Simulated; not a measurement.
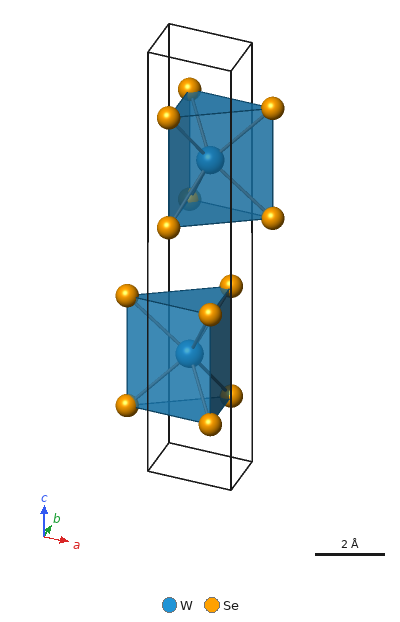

*The structure (polyhedral view of the cell of the calculation, seen slightly off an axis; polyhedra are completed across the faces of the cell). An atom can appear more than once, as a periodic image.*

Phonon calculation, with input and output: WSe2

- system: WSe2 (6 atoms in the cell)
- method: DFT, LDA, PAW with the program's default frozen-core files, scalar-relativistic; harmonic phonons by finite displacements, no spin polarisation

The structure derives from an entry of the Crystallography Open Database. It belongs to a series of runs on one base structure; here: volume scaled by 0.985, PAW files.

Input
```yaml
crystal:
  lattice:
    - [3.23343834199, 0.0, 0.0]
    - [-1.616719171, 2.80023974574, 0.0]
    - [0.0, 0.0, 12.75743933479]
  atoms:
    - { symbol: W, position: [0.333333333333, 0.666666666667, 0.25] }
    - { symbol: W, position: [0.666666666667, 0.333333333333, 0.75] }
    - { symbol: Se, position: [0.333333333333, 0.666666666667, 0.618914297303] }
    - { symbol: Se, position: [0.666666666667, 0.333333333333, 0.118914297303] }
    - { symbol: Se, position: [0.333333333333, 0.666666666667, 0.881085702697] }
    - { symbol: Se, position: [0.666666666667, 0.333333333333, 0.381085702697] }
kpoints:
  mp_grid: { grid: [6, 6, 2] }
scf:
  occupations: { method: fixed }
hamiltonian:
  xc: lda
  pseudopotentials: { kind: paw }
phonons:
  supercell: [1, 1, 1]
```

Run on 2 threads of Intel Xeon (Sapphire Rapids), 64 GiB of memory available, shared host.

Command:
```bash
dft run input.yaml --threads 2 --pin off --max-ram 6144MiB --backend cpu --events-out ev --progress --plain --runs-dir out
```

Output
```
Engine: dft, x86_64-unknown-linux-gnu
Pseudopotentials: kind: paw
Pseudopotential: W, paw, valence charge 14, recommended cutoff 420 eV (normal), W.paw
Pseudopotential: Se, paw, valence charge 16, recommended cutoff 420 eV (normal), Se.paw
Functional definition: SPW92
  exchange = slater_x
  correlation = pw_c
Crystal: 6 atoms, lattice volume = 115.511 Å³
Basis set: ecut = 420 eV, 2299 PW (Γ)
Bands: 56, of which v1, the nominal top of the filled ones, is band 46 counted from 1 (45 counted from 0)
Symmetry: 24 space group operations
k-points: 14 of 72
Non-local potential: W, projectors of the file, l = 0: 3, l = 1: 2, l = 2: 2, l = 3: 1
Non-local potential: Se, projectors of the file, l = 0: 2, l = 1: 2, l = 2: 3, l = 3: 1
PAW form: soft (Blöchl's): semilocal exchange-correlation on the pseudo side does not see the compensation charge
PAW frozen core: W, regenerated for the run's functional, and the local potential with it (the file was generated under x = pbe(κ = 0.804, μ = 0.2195149727645171), c = pbe(β = 0.06672455060314922))
PAW frozen core: Se, regenerated for the run's functional, and the local potential with it (the file was generated under x = pbe(κ = 0.804, μ = 0.2195149727645171), c = pbe(β = 0.06672455060314922))
PAW one-centre angular grid: W, 590 points (default); XC on 64 Gauss nodes
PAW one-centre angular grid: Se, 590 points (default); XC on 64 Gauss nodes
Initial density: superposition of atomic densities (neutral atoms: chi_scale 0, normalization atom), corrected by the library's trained network
Initial wavefunctions: pseudopotential atomic-orbital guess
Functional: x = slater, c = lda
SCF iter   1: F=—  HF=-41796.364451 eV  |F-HF|=—  |Δ(HF+E_count)|=         —  Δρ=6.42e-3  dr2=2.14e-2  ethr=1.77e-3  ⟨swp⟩=4.9  Hψ=2524  notcnv=0  defer=84
preconditioner: auto → Resta (q_TF=auto, 2.627 Å⁻¹)  ε∞=6.1  [insulator: Δε(μ)=0.862 eV  Ē_g=9.182 eV  n_scr=40 (ndim 8)  ℏωp=20.7 eV  f_vac=0.033  ε∞_Penn≈6.1]
SCF iter   2: F=—  HF=-41796.363721 eV  |F-HF|=—  |Δ(HF+E_count)|=   7.30e-4  Δρ=3.64e-3  dr2=5.86e-3  ethr=2.32e-5  ⟨swp⟩=2.3  Hψ=1257  notcnv=0  defer=110
SCF iter   3: F=—  HF=-41796.364087 eV  |F-HF|=—  |Δ(HF+E_count)|=   3.66e-4  Δρ=1.19e-3  dr2=1.33e-3  ethr=6.37e-6  ⟨swp⟩=2.0  Hψ=1021  notcnv=0  defer=110
SCF iter   4: F=—  HF=-41796.363957 eV  |F-HF|=—  |Δ(HF+E_count)|=   1.30e-4  Δρ=1.66e-4  dr2=5.15e-5  ethr=1.45e-6  ⟨swp⟩=2.4  Hψ=1131  notcnv=0  defer=110
SCF iter   5: F=—  HF=-41796.363950 eV  |F-HF|=—  |Δ(HF+E_count)|=   7.13e-6  Δρ=3.67e-5  dr2=2.21e-6  ethr=5.60e-8  ⟨swp⟩=2.1  Hψ=1022  notcnv=0  defer=41
SCF iter   6: F=—  HF=-41796.363948 eV  |F-HF|=—  |Δ(HF+E_count)|=   2.40e-6  Δρ=1.19e-5  dr2=2.32e-7  ethr=2.40e-9  ⟨swp⟩=2.1  Hψ=920  notcnv=0  defer=39
SCF iter   7: F=—  HF=-41796.363948 eV  |F-HF|=—  |Δ(HF+E_count)|=   4.66e-8  Δρ=2.02e-6  dr2=5.21e-9  ethr=2.52e-10  ⟨swp⟩=2.6  Hψ=1448  notcnv=0  defer=39
SCF iter   8: F=—  HF=-41796.363948 eV  |F-HF|=—  |Δ(HF+E_count)|=   3.90e-9  Δρ=9.04e-7  dr2=1.03e-9  ethr=5.66e-12  ⟨swp⟩=2.1  Hψ=1363  notcnv=0  defer=39
SCF iter   9: F=—  HF=-41796.363948 eV  |F-HF|=—  |Δ(HF+E_count)|=  5.60e-10  Δρ=2.99e-7  dr2=1.32e-10  ethr=1.12e-12  ⟨swp⟩=2.0  Hψ=1360  notcnv=0  defer=39
SCF iter  10: F=-41796.363948 eV  HF=-41796.363948 eV  |F-HF|=7.28e-12  |Δ(HF+E_count)|=  2.91e-11  Δρ=5.93e-8  dr2=5.60e-12  ethr=1.00e-12  ⟨swp⟩=9.9  Hψ=3452  notcnv=0
SCF 1 converged in 10 iterations: F = -41796.363948 eV  dr2 = 5.60e-12
  greatest PAW one-centre occupation: 1.000 electrons in one spin orbital (limit 2), on the W atom at site 1 (counted from 0), in its partial waves of l = 0
Symmetry: 1 space group operations
k-points: 40 of 72 (time reversal used)
Initial density: handed on by an earlier stage of this run
Initial wavefunctions: those handed on with the density
iter 1 solved again at ethr=2.84e-8 eV; its pass at ethr=3.10e-3 eV (dr2=2.61e-5 eV) is discarded
SCF iter   1: F=—  HF=-41796.363878 eV  |F-HF|=—  |Δ(HF+E_count)|=         —  Δρ=1.14e-4  dr2=2.58e-5  ethr=2.84e-8  ⟨swp⟩=3.0  Hψ=8127  notcnv=0  defer=309
preconditioner: auto → Resta (q_TF=auto, 2.627 Å⁻¹)  ε∞=6.1  [insulator: Δε(μ)=0.862 eV  Ē_g=9.195 eV  n_scr=40 (ndim 8)  ℏωp=20.7 eV  f_vac=0.026  ε∞_Penn≈6.1]
SCF iter   2: F=—  HF=-41796.363874 eV  |F-HF|=—  |Δ(HF+E_count)|=   3.71e-6  Δρ=5.86e-5  dr2=3.04e-6  ethr=2.81e-8  ⟨swp⟩=2.0  Hψ=2396  notcnv=0  defer=135
SCF iter   3: F=—  HF=-41796.363876 eV  |F-HF|=—  |Δ(HF+E_count)|=   1.71e-6  Δρ=2.98e-5  dr2=6.87e-7  ethr=3.30e-9  ⟨swp⟩=2.0  Hψ=2313  notcnv=0  defer=112
SCF iter   4: F=—  HF=-41796.363876 eV  |F-HF|=—  |Δ(HF+E_count)|=   1.40e-7  Δρ=3.57e-6  dr2=2.02e-8  ethr=7.47e-10  ⟨swp⟩=2.0  Hψ=2841  notcnv=0  defer=112
SCF iter   5: F=—  HF=-41796.363876 eV  |F-HF|=—  |Δ(HF+E_count)|=   3.33e-9  Δρ=1.47e-6  dr2=3.12e-9  ethr=2.19e-11  ⟨swp⟩=2.0  Hψ=3844  notcnv=0  defer=112
SCF iter   6: F=—  HF=-41796.363876 eV  |F-HF|=—  |Δ(HF+E_count)|=  7.35e-10  Δρ=4.65e-7  dr2=3.14e-10  ethr=3.39e-12  ⟨swp⟩=2.0  Hψ=3851  notcnv=0  defer=112
SCF iter   7: F=—  HF=-41796.363876 eV  |F-HF|=—  |Δ(HF+E_count)|=  2.18e-11  Δρ=1.51e-7  dr2=4.18e-11  ethr=1.00e-12  ⟨swp⟩=2.3  Hψ=2998  notcnv=0  defer=112
SCF iter   8: F=—  HF=-41796.363876 eV  |F-HF|=—  |Δ(HF+E_count)|=    0.00e0  Δρ=6.20e-8  dr2=6.47e-12  ethr=1.00e-12  ⟨swp⟩=6.0  Hψ=9997  notcnv=0
SCF iter   9: F=-41796.363876 eV  HF=-41796.363876 eV  |F-HF|=1.46e-11  |Δ(HF+E_count)|=  1.46e-11  Δρ=2.47e-8  dr2=1.67e-12  ethr=1.00e-12  ⟨swp⟩=5.1  Hψ=9196  notcnv=0
SCF 2 converged in 9 iterations: F = -41796.363876 eV  dr2 = 1.67e-12
Symmetry: 2 space group operations
k-points: 26 of 72 (time reversal used)
iter 1 solved again at ethr=6.34e-9 eV; its pass at ethr=3.10e-3 eV (dr2=5.83e-6 eV) is discarded
SCF iter   1: F=—  HF=-41796.363912 eV  |F-HF|=—  |Δ(HF+E_count)|=         —  Δρ=7.97e-5  dr2=6.06e-6  ethr=6.34e-9  ⟨swp⟩=2.8  Hψ=5254  notcnv=0  defer=71
preconditioner: auto → Resta (q_TF=auto, 2.627 Å⁻¹)  ε∞=6.1  [insulator: Δε(μ)=0.863 eV  Ē_g=9.197 eV  n_scr=40 (ndim 8)  ℏωp=20.7 eV  f_vac=0.026  ε∞_Penn≈6.1]
SCF iter   2: F=—  HF=-41796.363911 eV  |F-HF|=—  |Δ(HF+E_count)|=   1.32e-6  Δρ=4.23e-5  dr2=1.56e-6  ethr=6.34e-9  ⟨swp⟩=2.0  Hψ=1593  notcnv=0  defer=71
SCF iter   3: F=—  HF=-41796.363911 eV  |F-HF|=—  |Δ(HF+E_count)|=   3.80e-7  Δρ=1.54e-5  dr2=3.86e-7  ethr=1.69e-9  ⟨swp⟩=2.0  Hψ=1763  notcnv=0  defer=71
SCF iter   4: F=—  HF=-41796.363911 eV  |F-HF|=—  |Δ(HF+E_count)|=   7.71e-8  Δρ=2.76e-6  dr2=1.72e-8  ethr=4.20e-10  ⟨swp⟩=2.0  Hψ=2096  notcnv=0  defer=71
SCF iter   5: F=—  HF=-41796.363911 eV  |F-HF|=—  |Δ(HF+E_count)|=   4.52e-9  Δρ=1.09e-6  dr2=4.38e-9  ethr=1.87e-11  ⟨swp⟩=2.0  Hψ=2525  notcnv=0  defer=71
SCF iter   6: F=—  HF=-41796.363911 eV  |F-HF|=—  |Δ(HF+E_count)|=   1.02e-9  Δρ=4.46e-7  dr2=5.80e-10  ethr=4.77e-12  ⟨swp⟩=2.2  Hψ=2406  notcnv=0  defer=71
SCF iter   7: F=—  HF=-41796.363911 eV  |F-HF|=—  |Δ(HF+E_count)|=  5.82e-11  Δρ=2.61e-7  dr2=2.73e-10  ethr=1.00e-12  ⟨swp⟩=2.0  Hψ=2525  notcnv=0  defer=71
SCF iter   8: F=-41796.363911 eV  HF=-41796.363911 eV  |F-HF|=2.91e-11  |Δ(HF+E_count)|=  4.37e-11  Δρ=5.70e-8  dr2=4.60e-12  ethr=1.00e-12  ⟨swp⟩=5.5  Hψ=7155  notcnv=0
SCF 3 converged in 8 iterations: F = -41796.363911 eV  dr2 = 4.60e-12
  greatest PAW one-centre occupation: 1.000 electrons in one spin orbital (limit 2), on the W atom at site 0 (counted from 0), in its partial waves of l = 0
iter 1 solved again at ethr=1.00e-12 eV; its pass at ethr=3.10e-3 eV (dr2=3.39e-10 eV) is discarded
SCF iter   1: F=—  HF=-41796.363911 eV  |F-HF|=—  |Δ(HF+E_count)|=         —  Δρ=6.74e-7  dr2=2.51e-10  ethr=1.00e-12  ⟨swp⟩=3.0  Hψ=6164  notcnv=0  defer=72
preconditioner: auto → Resta (q_TF=auto, 2.627 Å⁻¹)  ε∞=6.1  [insulator: Δε(μ)=0.862 eV  Ē_g=9.193 eV  n_scr=40 (ndim 8)  ℏωp=20.7 eV  f_vac=0.026  ε∞_Penn≈6.1]
SCF iter   2: F=—  HF=-41796.363911 eV  |F-HF|=—  |Δ(HF+E_count)|=  4.37e-11  Δρ=3.56e-7  dr2=6.78e-11  ethr=1.00e-12  ⟨swp⟩=1.0  Hψ=1383  notcnv=0  defer=72
SCF iter   3: F=—  HF=-41796.363911 eV  |F-HF|=—  |Δ(HF+E_count)|=  1.46e-11  Δρ=1.05e-7  dr2=1.93e-11  ethr=1.00e-12  ⟨swp⟩=1.0  Hψ=1383  notcnv=0  defer=72
SCF iter   4: F=-41796.363911 eV  HF=-41796.363911 eV  |F-HF|=0.00e0  |Δ(HF+E_count)|=    0.00e0  Δρ=2.66e-8  dr2=1.06e-12  ethr=1.00e-12  ⟨swp⟩=5.9  Hψ=6151  notcnv=0
SCF 4 converged in 4 iterations: F = -41796.363911 eV  dr2 = 1.06e-12
SCF converged after 10 iterations
Free energy (F): -41796.363948 eV
Harris-Foulkes:  -41796.363948 eV  (|F-HF|=7.28e-12)
Internal energy: -41796.363948 eV  (E = F + TS)
E sigma→0 (E₀):  -41796.363948 eV
Fermi energy:    13.544044 eV
--- Per-component energies (eV) ---
  E_band       = -1636.730487
  E_kinetic    = 1388.288305
  E_local      = -11041.195210  (includes V_loc(G=0)·N_el)
  E_nonlocal   = -2341.522307
  E_hartree    = 5322.382514
  E_xc         = -949.676795
  E_vxc        = -878.614230  (∫ρ·V_xc dr)
  E_paw        = -23928.345897  (= ΣΔE_a)
  E_vpaw       = 591.550623  (= ΣTr[D̂ρ^β])
  E_aug_tail   = -0.002612  (compensation charges beyond the density's cutoff)
  E_ewald      = -10255.727702
  E_core_change = 9.435755  (= ΣΔE_core)
  E_smearing   = -0.000000  (= −TS)
  E_closure    = 0.000000  (closes the sum)
  Σ components = -41796.363948   (vs F -41796.363948, Δ=0.00e0)
--- Forces (eV/Å), atoms counted from 1 ---
  atom   1  W     -0.00000000    -0.00000000     0.00000000
  atom   2  W     -0.00000000     0.00000000     0.00000000
  atom   3  Se     0.00000000    -0.00000000    -0.00003049
  atom   4  Se    -0.00000000     0.00000000    -0.00003049
  atom   5  Se     0.00000000    -0.00000000     0.00003049
  atom   6  Se    -0.00000000     0.00000000     0.00003049
  max |Σ_I F_I| component: 1.16e-17 eV/Å
--- Band table (eV; the first three rows and the last of 14) ---
  k-point 0: bands = ["-60.6046", "-60.6046", "-34.4504", "-34.4504", "-34.4503", "-34.4503", "-34.4497", "-34.4497", "-34.4496", "-34.4496", "-34.4241", "-34.4241", "-34.4237", "-34.4237", "-34.4229", "-34.4229", "-34.4224", "-34.4224", "-34.4135", "-34.4131", "-34.4113", "-34.4109", "-24.9309", "-24.9308", "-24.7346", "-24.7346", "-24.7346", "-24.7346", "-2.0255", "-1.7119", "-0.8325", "-0.3083", "6.1136", "7.3981", "9.6320", "10.8832", "10.8832", "10.9026", "10.9026", "12.0553", "12.0553", "12.1205", "12.1205", "12.2177", "12.5582", "13.5440", "16.3311", "16.3311", "16.3940", "16.3940", "16.4103", "16.4103", "16.6666", "16.6666", "18.2931", "18.9480"]
  k-point 1: bands = ["-60.6046", "-60.6046", "-34.4503", "-34.4503", "-34.4503", "-34.4503", "-34.4496", "-34.4496", "-34.4496", "-34.4496", "-34.4239", "-34.4239", "-34.4239", "-34.4239", "-34.4226", "-34.4226", "-34.4226", "-34.4226", "-34.4134", "-34.4134", "-34.4111", "-34.4111", "-24.9308", "-24.9308", "-24.7346", "-24.7346", "-24.7346", "-24.7346", "-1.8963", "-1.8963", "-0.5468", "-0.5468", "6.6379", "6.6379", "10.7699", "10.7699", "10.8927", "10.8927", "10.8927", "10.8927", "12.0878", "12.0878", "12.0878", "12.0878", "13.3182", "13.3182", "16.3346", "16.3346", "16.3346", "16.3346", "16.5657", "16.5657", "16.5657", "16.5657", "18.6501", "18.6501"]
  k-point 2: bands = ["-60.6012", "-60.6012", "-34.4501", "-34.4500", "-34.4500", "-34.4499", "-34.4490", "-34.4489", "-34.4483", "-34.4483", "-34.4244", "-34.4244", "-34.4240", "-34.4239", "-34.4237", "-34.4233", "-34.4230", "-34.4225", "-34.4129", "-34.4125", "-34.4106", "-34.4102", "-24.9157", "-24.9156", "-24.8072", "-24.8072", "-24.7513", "-24.7513", "-1.5868", "-1.2779", "-0.5856", "-0.1134", "6.6620", "7.9340", "9.2761", "9.7375", "9.8188", "10.6657", "11.2850", "11.3390", "11.4097", "11.4992", "11.7212", "12.2976", "12.5687", "12.8340", "15.2169", "15.8264", "15.8932", "15.9280", "16.2249", "16.2438", "16.8456", "17.0914", "19.8572", "20.5105"]
  k-point 13: bands = ["-60.5894", "-60.5894", "-34.4483", "-34.4483", "-34.4467", "-34.4467", "-34.4465", "-34.4465", "-34.4463", "-34.4463", "-34.4263", "-34.4263", "-34.4252", "-34.4252", "-34.4241", "-34.4241", "-34.4239", "-34.4239", "-34.4106", "-34.4106", "-34.4080", "-34.4080", "-24.9490", "-24.9490", "-24.9171", "-24.9171", "-24.8623", "-24.8623", "0.6541", "0.6541", "0.6921", "0.6921", "7.5632", "7.5632", "7.7260", "7.7260", "8.6921", "8.6921", "9.0819", "9.0819", "10.1009", "10.1009", "10.7193", "10.7193", "13.1666", "13.1666", "15.0258", "15.0258", "15.8759", "15.8759", "16.8563", "16.8563", "18.0334", "18.0334", "19.9202", "19.9202"]
--- Phonons: 3 displaced members + reference (amplitude 0.0025 Å, Σ member SCF iterations 21) ---
  symmetry images taken by loose's conditions (phonons.symmetry_images: auto; settled by the asymmetry read); asymmetry of the core-correction force 1.4e-8 eV/Å at the most on a site, 6.2e-8 eV/Å summed over every site of the supercell
  ASR residual: 8.453e-5 → 0.000e0 eV/Å²; symmetrization residual: 8.226e-5 eV/Å²
  largest component of a force at the reference: 3.0e-5 eV/Å
  ASR residual per site (eV/Å²): 8.45e-5 8.45e-5 3.46e-5 3.46e-5 3.46e-5 3.46e-5
  Γ frequencies (cm⁻¹): 0.00 0.00 0.00 26.35 26.35 41.08 175.43 175.43 177.36 177.36 249.28 249.28 249.44 249.44 250.70 254.20 308.78 311.45
  density of states and harmonic sums: on the 22×22×5 q-mesh, interpolated from the force constants of a 1×1×1 supercell (no non-analytic term)
  largest difference from the sums on the solved wave vectors: F 1.80e-1 eV, S 4.38e-4 and C_V 2.58e-4 eV/K
  zero-point energy: 0.209683 eV/cell   skipped modes (ω ≤ 0): 3   left out of the sums: 6.89e-5 of the cell's modes: C_V's classical limit lies that fraction below 3 k_B per atom; for a crystal, a wire or a layer, F and S can be off by more, and a phonons.interpolated_qmesh denser along its periods is the remedy for the sampling
```

Results in brief

```csv
quantity,value
outcome,converged
space group (tolerance 0.01 Å),P6₃/mmc (194)
electrons treated,92
free energy,−41796.3639 eV
Fermi energy,13.544 eV
gap on the k-point mesh,0.86 eV
largest force (length of the vector),under 0.001 eV/Å
wall time,16 s (CPU time 31 s)
peak memory,0.54 GiB
```

Remarks

Spin–orbit coupling is left out, which matters for W.
